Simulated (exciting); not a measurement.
# The O K edge of AlBiO₃, electron and core hole interacting

AlBiO₃ in the cubic space group Pm3̄m; a = 3.787 Å. The absorbing O atom has two Al at 1.89 Å as nearest neighbours. The O K edge comes from the Bethe–Salpeter equation on LDA bands in exciting, an all-electron program, with 21 empty bands on 4 × 4 × 4 k-points and a Lorentzian half width of 0.45 eV. The curves differ in how much of the interaction between the excited electron and the core hole they keep.

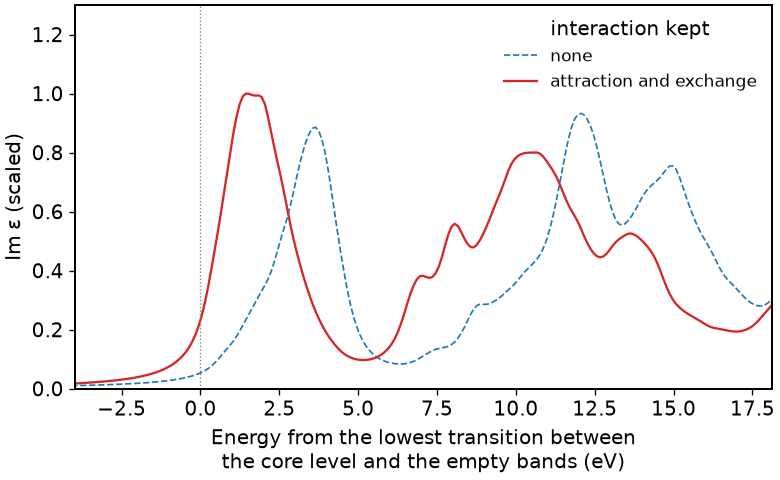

In the range drawn the curve without any interaction is highest at 3.6 and 12.1 eV, the one with the full interaction at 1.5 eV. Of the absorption drawn, the part below 3 eV rises from 12 to 29 %: the attraction between the electron and the hole moves weight down. The first bright line lies 0.4 eV above the plot's zero but 0.3 eV below the lowest transition that this mesh of k-points holds: the core hole attracts the electron, but whether it binds it this run doesn't tell. On 64 k-points such energies aren't converged. Leaving out the exchange part of the interaction changes the curve by at most 8 % of its height. Fine structure above the first lines is partly a ripple of the mesh. The structure is taken as given: this run doesn't tell whether it is the form that the compound takes at room conditions.

Unless a measurement is named, the values are calculated.

Measured cost of the runs behind these results (exciting, LDA, LAPW, AlBiO3, 5 atoms, k-mesh 4×4×4), on shared hosts:

| run | empty bands | hardware | wall time |
| --- | --- | --- | --- |
| SCF | – | 4 MPI ranks of Intel Xeon at 2.50GHz (Skylake/Cascade Lake) | 98 s |
| core-level BSE | 21 | 4 MPI ranks of Intel Xeon at 2.50GHz (Skylake/Cascade Lake) | 29 min |
| independent-particle core spectrum, from stored matrix elements | 21 | 4 threads of Intel Xeon at 2.50GHz (Skylake/Cascade Lake) | 4.5 s |
| core-level BSE without exchange, from stored matrix elements | 21 | 4 threads of Intel Xeon at 2.50GHz (Skylake/Cascade Lake) | 26 s |

Each time is that of one step. Some steps read the files of earlier runs, which need not all be listed here.
